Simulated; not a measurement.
# Run report: MnO2, single-point calculation

System: MnO2 (6 atoms in the cell).
Method: DFT PBE+U, scalar-relativistic, plane waves, PAW, Ueff = 3.9 eV on Mn d, spin-polarised.

The structure derives from a Materials Project entry. Figures and captions count atoms from 1; the log counts them from 0 in places.

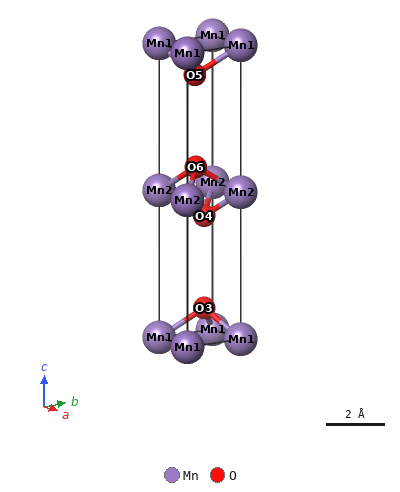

Fig. 1: The structure as given in the input (ball-and-stick view of the cell of the calculation, set on other vectors, seen slightly off an axis; atoms are numbered from 1 in the order of the input). Near neighbours in the crystal (not all of them lie inside the picture): Mn has 6 O at 1.87 to 1.94 Å; O has 3 Mn at 1.87 to 1.94 Å.

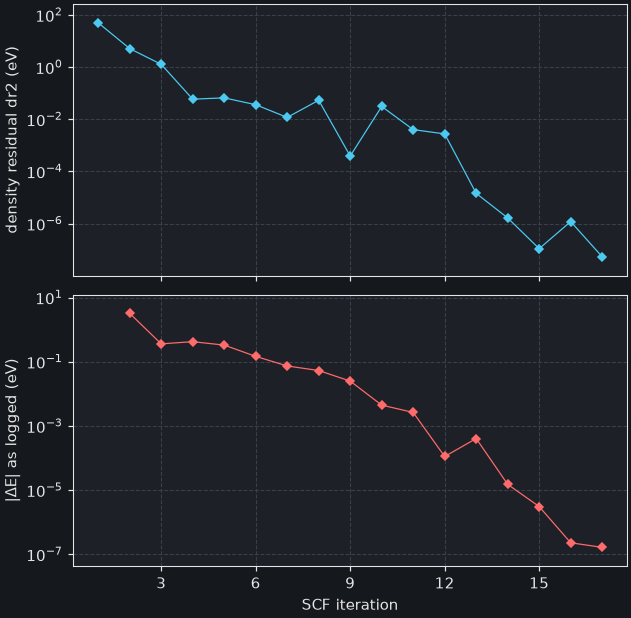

Fig. 2: Convergence of the self-consistent field: density residual dr2 and size of the energy change against the SCF iteration. The residual falls unevenly and jumps up by a factor of two or more 3 times on the way down.

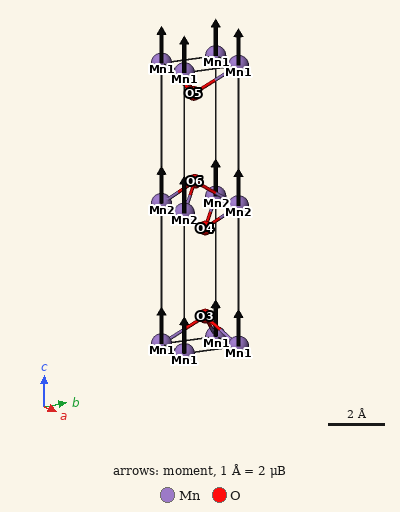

Fig. 3: Magnetic moments of the sites as black arrows (ball-and-stick view of the cell of the calculation, set on other vectors, seen slightly off an axis; atoms are numbered from 1 in the order of the input); small moments hardly show. The run is collinear, so the axis drawn is arbitrary. Site moments: Mn2 (2.75 μB); Mn1 (2.72 μB); all 4 O atoms (−0.09 μB). They are counted near the atoms and needn't add up to the moment of the cell.

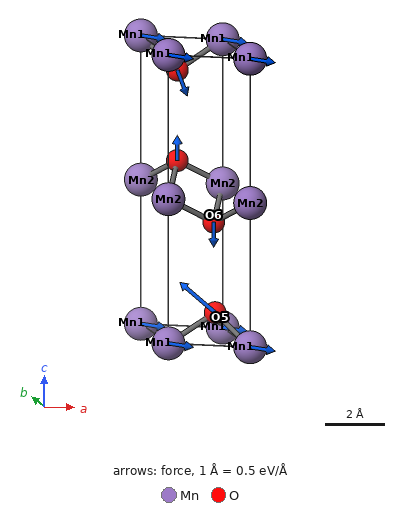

Fig. 4: Forces on the atoms as blue arrows (ball-and-stick view of the cell of the calculation, seen slightly off an axis; atoms are numbered from 1 in the order of the input). The largest act on O5 (0.82 eV/Å); O3 (0.50 eV/Å); Mn1 (0.46 eV/Å); O4, O6 (0.46 eV/Å). The geometry is not a stationary point of this energy.

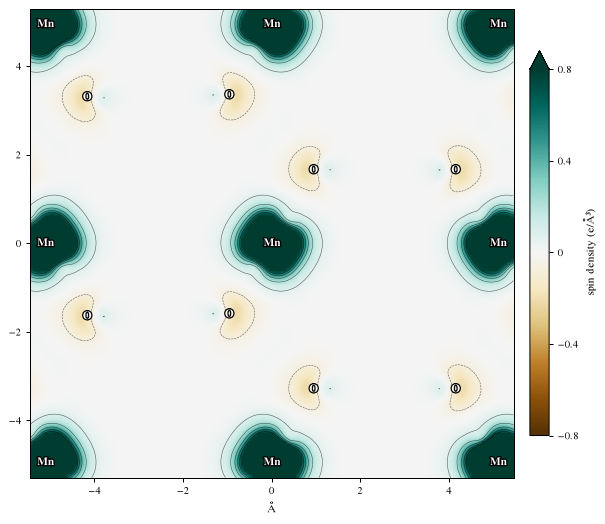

Fig. 5: Spin density (up minus down) on the (110) plane of the conventional cell. The section cuts through Mn and O sites. The cell of the calculation (6 atoms) carries 6.0 μB net. In a PAW calculation such maps are meaningful between the atoms, not at the nuclei.

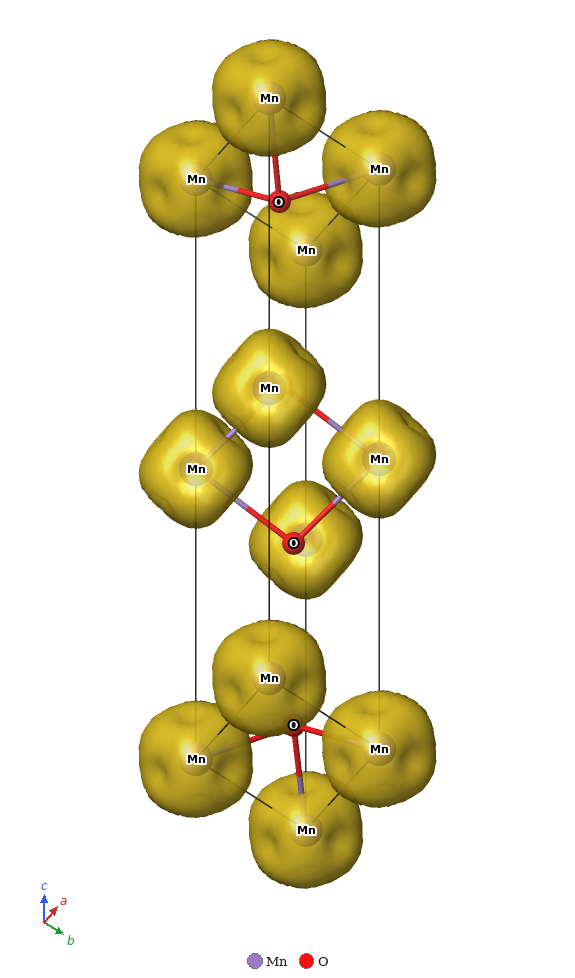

Fig. 6: Isosurfaces of the magnetisation density (up minus down) at +0.2 (yellow) and −0.2 e/Å³ (cyan), seen at an oblique angle. Sticks mark near contacts. The outline is the cell set on symmetry axes. The cell of the calculation (6 atoms) carries 6.0 μB net.

The input that produced these results follows, with the program's output.

## Input file
```yaml
crystal:
  lattice:
    - [2.8549554371, 0.0, 0.0]
    - [-1.4274777185, 2.4724639352, 0.0]
    - [0.0, 0.0, 10.2217427273]
  atoms:
    - { symbol: Mn, position: [0.0, 0.0, 0.0], spin: 2.75 }
    - { symbol: Mn, position: [0.0, 0.0, 0.5], spin: 2.75 }
    - { symbol: O, position: [0.33333333, 0.66666667, 0.90685645], spin: -0.09 }
    - { symbol: O, position: [0.33333333, 0.66666667, 0.59314355], spin: -0.09 }
    - { symbol: O, position: [0.6841800782, 0.33333333, 0.09314355], spin: -0.09 }
    - { symbol: O, position: [0.66666667, 0.33333333, 0.40685645], spin: -0.09 }
magnetization:
  spin_polarized: true
basis:
  ecutwfc: 420
  fft_grid_basis: typed
kpoints:
  mp_grid: { grid: [12, 12, 4] }
hamiltonian:
  xc: pbe
  hubbard: { sites: [{ species: Mn, l: d, u_eff: 3.9 }] }
  pseudopotentials: { kind: paw }
scf:
  occupations: { method: gaussian, width: 0.05 }
output:
  forces: true
  stress: true
  eigenvalues: true
  bader: true
  write_density: true
  volumetric_format: npy
  populations: true
```

Launch command:
```bash
dft run input.yaml --threads 2 --pin off --max-ram 4096MiB --backend cpu --events-out ev --progress --plain --runs-dir out
```

## Output
```
Mn: projections on atomic orbitals take those of the free atom [Ne] 3s2 3p6 3d5 4s2, of charge +0.00 (hamiltonian.pseudopotentials.projection_atoms); the dataset's partial waves leave at most 9.0e-7 of an orbital's norm unspanned inside its sphere
O: projections on atomic orbitals take those of the free atom [He] 2s2 2p4, of charge +0.00 (hamiltonian.pseudopotentials.projection_atoms); the dataset's partial waves leave at most 1.9e-8 of an orbital's norm unspanned inside its sphere
Engine: dft, aarch64-unknown-linux-gnu
Pseudopotentials: kind: paw
Pseudopotential: Mn, paw, valence charge 15, recommended cutoff 420 eV (normal), Mn.paw
Pseudopotential: O, paw, valence charge 6, recommended cutoff 420 eV (normal), O.paw
Functional definition: PBE
  parameter kappa = 0.804
  parameter beta = 0.06672455060314922
  exchange = pbe_x(kappa = kappa, mu = beta*pi^2/3)
  correlation = pbe_c(beta = beta)
Crystal: 6 atoms, lattice volume = 72.153 Å³
Basis set: ecut = 420 eV, 1427 PW (Γ), exchange–correlation on 40×40×144 points (8 copies of the dense FFT grid, shifted against one another)
Bands: 36, of which v1, the nominal top of the filled ones, is band 27 counted from 1 (26 counted from 0)
Symmetry: 1 space group operations
Space group: P1 (ITA 1), of the structure as read, at distance tolerance 4.2e-5 Å
Magnetic group: BNS 1.1 (UNI 1), of the structure as read, at distance tolerance 4.2e-5 Å
k-points: 292 of 576 (time reversal used)
Non-local potential: Mn, projectors of the file, l = 0: 3, l = 1: 2, l = 2: 3, l = 3: 1
Non-local potential: O, projectors of the file, l = 0: 2, l = 1: 2, l = 2: 1
PAW form: soft (Blöchl's): semilocal exchange-correlation on the pseudo side does not see the compensation charge
PAW one-centre angular grid: Mn, 590 points (default); XC on 64 Gauss nodes
PAW one-centre angular grid: O, 110 points (default); XC on 64 Gauss nodes
Initial density: superposition of atomic densities (chi_scale 0.1, normalization cell, long waves kept (reshape's long-wave potential 0.21 eV rms))
Starting moments: Σ|m| = 5.86 μB on 6 of 6 sites
Initial wavefunctions: pseudopotential atomic-orbital guess
Functional: x = pbe(κ = 0.804, μ = 0.2195149727645171), c = pbe(β = 0.06672455060314922)
SCF iter   1: F=—  HF=-10064.821387 eV  |F-HF|=—  |Δ(HF+E_count)|=         —  Δρ=1.46e-1 (↑1.46e-1 ↓1.07e-1)  dr2=5.00e1  dr2_m=5.01e-1  M=5.470 μB ∫|m|=5.822 μB  β_m=0.30  ethr=3.10e-3  ⟨swp⟩=6.6  Hψ=86554  notcnv=0
preconditioner: auto → none  [metal: Δε(μ)=0.002 eV  Ē_g=10.456 eV  σ=0.050 eV  W_gap=0.02  n_scr=14 (ndim 8)  ℏωp=26.9 eV  f_vac=0.193  D(μ)=4.09/eV (n_scr^D=52)  sad-step TF]
SCF iter   2: F=—  HF=-10061.603081 eV  |F-HF|=—  |Δ(HF+E_count)|=    3.22e0  Δρ=7.44e-2 (↑4.79e-2 ↓7.44e-2)  dr2=5.13e0  dr2_m=9.81e-1  M=6.000 μB ∫|m|=6.830 μB  β_m=1.00  ethr=3.10e-3  ⟨swp⟩=3.1  Hψ=51014  notcnv=0  defer=1168
SCF iter   3: F=—  HF=-10061.241994 eV  |F-HF|=—  |Δ(HF+E_count)|=   3.61e-1  Δρ=2.86e-2 (↑2.40e-2 ↓2.86e-2)  dr2=1.28e0  dr2_m=1.14e-2  M=6.000 μB ∫|m|=6.996 μB  β_m=1.00  ethr=3.10e-3  ⟨swp⟩=3.0  Hψ=43982  notcnv=0  defer=1168
SCF iter   4: F=—  HF=-10061.663793 eV  |F-HF|=—  |Δ(HF+E_count)|=   4.22e-1  Δρ=9.39e-3 (↑8.57e-3 ↓9.39e-3)  dr2=5.90e-2  dr2_m=7.11e-3  M=6.000 μB ∫|m|=7.038 μB  β_m=1.00  ethr=2.37e-3  ⟨swp⟩=3.2  Hψ=37508  notcnv=0  defer=1168
SCF iter   5: F=—  HF=-10061.993913 eV  |F-HF|=—  |Δ(HF+E_count)|=   3.30e-1  Δρ=5.38e-3 (↑5.38e-3 ↓4.31e-3)  dr2=6.63e-2  dr2_m=3.60e-4  M=6.000 μB ∫|m|=7.023 μB  β_m=0.30  ethr=1.09e-4  ⟨swp⟩=2.1  Hψ=39304  notcnv=0  defer=1168
SCF iter   6: F=—  HF=-10062.141253 eV  |F-HF|=—  |Δ(HF+E_count)|=   1.47e-1  Δρ=4.00e-3 (↑4.00e-3 ↓2.91e-3)  dr2=3.62e-2  dr2_m=4.19e-4  M=6.000 μB ∫|m|=7.005 μB  β_m=0.30  ethr=1.09e-4  ⟨swp⟩=2.0  Hψ=24742  notcnv=0  defer=1168
Mixer restart at iter 6: flushing history
spin-set hold released at iteration 6 (site moments contracting): the magnetisation degrees of freedom join the quasi-Newton model from the next iteration; the mixer history was flushed
SCF iter   7: F=—  HF=-10062.215147 eV  |F-HF|=—  |Δ(HF+E_count)|=   7.39e-2  Δρ=2.57e-3 (↑2.57e-3 ↓2.40e-3)  dr2=1.18e-2  dr2_m=3.70e-4  M=6.000 μB ∫|m|=6.996 μB  β_m=0.41  ethr=6.70e-5  ⟨swp⟩=2.1  Hψ=33170  notcnv=0  defer=1168
SCF iter   8: F=—  HF=-10062.268464 eV  |F-HF|=—  |Δ(HF+E_count)|=   5.33e-2  Δρ=5.56e-3 (↑5.56e-3 ↓3.16e-3)  dr2=5.37e-2  dr2_m=1.29e-3  M=6.000 μB ∫|m|=6.965 μB  β_m=0.47  ethr=2.19e-5  ⟨swp⟩=2.1  Hψ=42605  notcnv=0  defer=1168
SCF iter   9: F=—  HF=-10062.293478 eV  |F-HF|=—  |Δ(HF+E_count)|=   2.50e-2  Δρ=1.31e-3 (↑1.31e-3 ↓9.08e-4)  dr2=3.90e-4  dr2_m=7.58e-4  M=6.000 μB ∫|m|=6.925 μB  β_m=0.73  ethr=2.19e-5  ⟨swp⟩=2.1  Hψ=37392  notcnv=0  defer=1168
SCF iter  10: F=—  HF=-10062.297939 eV  |F-HF|=—  |Δ(HF+E_count)|=   4.46e-3  Δρ=2.84e-3 (↑2.84e-3 ↓1.69e-3)  dr2=3.10e-2  dr2_m=5.25e-4  M=6.000 μB ∫|m|=6.887 μB  β_m=0.73  ethr=7.23e-7  ⟨swp⟩=3.1  Hψ=47907  notcnv=0  defer=1168
SCF iter  11: F=—  HF=-10062.295302 eV  |F-HF|=—  |Δ(HF+E_count)|=   2.64e-3  Δρ=1.19e-3 (↑1.19e-3 ↓7.11e-4)  dr2=4.02e-3  dr2_m=2.22e-4  M=6.000 μB ∫|m|=6.875 μB  β_m=0.62  ethr=7.23e-7  ⟨swp⟩=3.3  Hψ=46662  notcnv=0  defer=1168
SCF iter  12: F=—  HF=-10062.295413 eV  |F-HF|=—  |Δ(HF+E_count)|=   1.12e-4  Δρ=1.16e-3 (↑1.16e-3 ↓8.91e-4)  dr2=2.75e-3  dr2_m=4.14e-5  M=6.000 μB ∫|m|=6.856 μB  β_m=0.42  ethr=7.23e-7  ⟨swp⟩=2.1  Hψ=39505  notcnv=0  defer=1168
SCF iter  13: F=—  HF=-10062.295006 eV  |F-HF|=—  |Δ(HF+E_count)|=   4.07e-4  Δρ=2.01e-4 (↑2.01e-4 ↓1.45e-4)  dr2=1.45e-5  dr2_m=1.50e-5  M=6.000 μB ∫|m|=6.850 μB  β_m=0.49  ethr=7.23e-7  ⟨swp⟩=2.0  Hψ=38585  notcnv=0  defer=1168
SCF iter  14: F=—  HF=-10062.295021 eV  |F-HF|=—  |Δ(HF+E_count)|=   1.52e-5  Δρ=7.95e-5 (↑7.95e-5 ↓6.39e-5)  dr2=1.65e-6  dr2_m=2.75e-6  M=6.000 μB ∫|m|=6.849 μB  β_m=0.62  ethr=2.69e-8  ⟨swp⟩=2.1  Hψ=28953  notcnv=0  defer=1168
SCF iter  15: F=—  HF=-10062.295024 eV  |F-HF|=—  |Δ(HF+E_count)|=   3.09e-6  Δρ=1.29e-5 (↑1.29e-5 ↓1.06e-5)  dr2=1.10e-7  dr2_m=6.32e-8  M=6.000 μB ∫|m|=6.849 μB  β_m=0.70  ethr=3.06e-9  ⟨swp⟩=2.1  Hψ=33541  notcnv=0  defer=1168
SCF iter  16: F=—  HF=-10062.295024 eV  |F-HF|=—  |Δ(HF+E_count)|=   2.30e-7  Δρ=2.17e-5 (↑2.17e-5 ↓1.43e-5)  dr2=1.20e-6  dr2_m=1.60e-8  M=6.000 μB ∫|m|=6.849 μB  β_m=0.70  ethr=1.85e-10  ⟨swp⟩=12.5  Hψ=96836  notcnv=0
SCF iter  17: F=-10062.295024 eV  HF=-10062.295024 eV  |F-HF|=4.74e-8  |Δ(HF+E_count)|=   1.66e-7  Δρ=5.08e-6 (↑5.08e-6 ↓3.33e-6)  dr2=5.36e-8  dr2_m=2.44e-9  M=6.000 μB ∫|m|=6.849 μB  ethr=1.85e-10  ⟨swp⟩=3.5  Hψ=80781  notcnv=0
SCF 1 converged in 17 iterations: F = -10062.295024 eV  dr2 = 5.36e-8
  greatest PAW one-centre occupation: 1.000 electrons in one spin orbital (limit 2), on the Mn atom at site 1 (counted from 0), in its partial waves of l = 0
SCF converged after 17 iterations
Magnetization: 6.0000 μB (30.0000 up, 24.0000 down)
Absolute magnetization: 6.8524 μB (∫|ρ↑−ρ↓|, with the PAW one-centre terms)
Spin contamination: 0.2134 ħ² per cell (⟨S²⟩ above its minimum at these occupations)
Per-site moments (μB) at R_I (Å): [(2.718010302982808, 0.7698569539806419), (2.7511321181983104, 0.7852030083114881), (-0.08920437056767892, 0.7852030083114884), (-0.08900058890005166, 0.7852030083114881), (-0.08793711493910507, 0.7698569539806419), (-0.08899288140034171, 0.7852030083114884)]
Free energy (F): -10062.295024 eV
Harris-Foulkes:  -10062.295024 eV  (|F-HF|=4.74e-8)
Internal energy: -10062.295024 eV  (E = F + TS)
E sigma→0 (E₀):  -10062.295024 eV
Fermi energy:    6.772109 eV
--- Per-component energies (eV) ---
  E_band       = -819.897321
  E_kinetic    = 1298.318182
  E_local      = -8284.744639  (includes V_loc(G=0)·N_el)
  E_nonlocal   = 667.601291
  E_hartree    = 3447.124882
  E_xc         = -521.698133
  E_vxc        = -666.527372  (∫ρ·V_xc dr)
  E_hubbard    = 4.781079  (on-site DFT+U / exact-exchange correction)
  E_vhub       = -10.007285  (the Hubbard potential's part of the band-sum identity)
  E_paw        = -3221.286186  (= ΣΔE_a)
  E_vpaw       = -718.809153  (= ΣTr[D̂ρ^β])
  E_aug_tail   = 0.009591  (compensation charges beyond the density's cutoff)
  E_ewald      = -3452.401091
  E_smearing   = -0.000000  (= −TS)
  E_closure    = -0.000000  (closes the sum)
  Σ components = -10062.295024   (vs F -10062.295024, Δ=0.00e0)
--- Forces (eV/Å), atoms counted from 1 ---
  atom   1  Mn     0.45792978    -0.03143218    -0.04228783
  atom   2  Mn     0.00050303     0.00001161     0.00047665
  atom   3  O      0.17973357    -0.00116489    -0.46587642
  atom   4  O     -0.00054021    -0.00000020     0.46039272
  atom   5  O     -0.63647705     0.03257766     0.50847305
  atom   6  O     -0.00115309     0.00000841    -0.46089747
  max |Σ_I F_I| component: 2.81e-4 eV/Å
--- Stress (GPa, compression-positive) ---
       10.353004      -0.617395      -1.732843
       -0.617395      10.293961       0.071500
       -1.732848       0.071500       5.086346
  P = ⅓ Tr σ = 8.5778 GPa (85.778 kbar)
--- Band table (eV; the first three rows and the last of 584) ---
  k-point 0 ↑: bands = ["-75.6366", "-75.6334", "-44.2864", "-44.2839", "-44.2655", "-44.2655", "-44.2647", "-44.2606", "-13.0219", "-12.9835", "-10.8076", "-10.7361", "-0.7740", "-0.5323", "-0.0808", "-0.0776", "-0.0760", "-0.0712", "2.0567", "2.1247", "2.1248", "2.1835", "4.4406", "5.0868", "5.1687", "5.2054", "5.2117", "5.2177", "5.2733", "5.4329", "9.0436", "9.1560", "9.1582", "9.2733", "13.2735", "15.0762"]
  k-point 1 ↑: bands = ["-75.6366", "-75.6334", "-44.2864", "-44.2839", "-44.2655", "-44.2655", "-44.2647", "-44.2606", "-13.0165", "-12.9893", "-10.7971", "-10.7466", "-0.7403", "-0.5695", "-0.0804", "-0.0773", "-0.0765", "-0.0715", "2.0567", "2.1247", "2.1248", "2.1835", "4.5165", "4.9382", "5.1698", "5.2096", "5.2124", "5.2583", "5.3127", "5.4218", "9.0442", "9.1566", "9.1577", "9.2728", "13.4326", "14.5090"]
  k-point 2 ↑: bands = ["-75.6366", "-75.6334", "-44.2864", "-44.2839", "-44.2655", "-44.2655", "-44.2647", "-44.2606", "-13.0037", "-13.0023", "-10.7723", "-10.7713", "-0.6573", "-0.6561", "-0.0797", "-0.0769", "-0.0769", "-0.0718", "2.0567", "2.1247", "2.1248", "2.1835", "4.7075", "4.7110", "5.1716", "5.2111", "5.2111", "5.2605", "5.3793", "5.3885", "9.0449", "9.1573", "9.1573", "9.2724", "13.8746", "13.8757"]
  k-point 291 ↓: bands = ["-72.0618", "-72.0593", "-41.0589", "-41.0458", "-40.8965", "-40.8820", "-40.6585", "-40.6566", "-11.4108", "-11.3778", "-11.3024", "-11.2660", "0.4230", "0.4433", "1.9230", "1.9858", "2.4246", "2.5257", "3.5455", "3.5587", "3.6355", "3.6461", "4.4156", "4.4957", "8.7637", "8.7932", "9.3304", "9.3598", "9.6474", "9.6610", "10.5730", "10.5876", "11.0139", "11.0642", "18.1974", "18.2304"]
Occupation matrices written to [file]
--- Löwdin populations: 6 sites ---
  site symbol       q [e]    m [muB]
     0     Mn     13.5544     3.1431
     1     Mn     13.5536     3.1440
     2      O      6.6625    -0.0846
     3      O      6.6624    -0.0843
     4      O      6.6616    -0.0832
     5      O      6.6624    -0.0843
  spilling = 0.004500 (of n_electrons = 54.000000)
--- Bader charges: 6 sites ---
  site symbol  charge [e]  shift [e]    m [muB]
     0     Mn      1.9113     0.0092     3.1025
     1     Mn      1.9116     0.0090     3.1033
     2      O     -0.9558     0.0045    -0.0519
     3      O     -0.9558     0.0045    -0.0516
     4      O     -0.9555     0.0047    -0.0506
     5      O     -0.9558     0.0045    -0.0516
  estimated error of the sums over rays = 4.2e-4 e
```

## Results in brief

| quantity | value |
| --- | --- |
| outcome | converged |
| space group (tolerance 0.01 Å) | P1 (1) |
| electrons treated | 54 |
| free energy | −10062.2950 eV |
| Fermi energy | 6.772 eV |
| gap on the k-point mesh | 2.01 eV |
| net moment of the cell | 6.00 μB |
| integrated absolute moment | 6.85 μB |
| pressure | 8.58 GPa |
| largest force (length of the vector) | 0.815 eV/Å |
| hardware | 2 threads of Arm Neoverse N1, 98 GiB of memory available, shared host |
| wall time | 5.8 min (CPU time 11 min) |
| peak memory | 1.5 GiB |
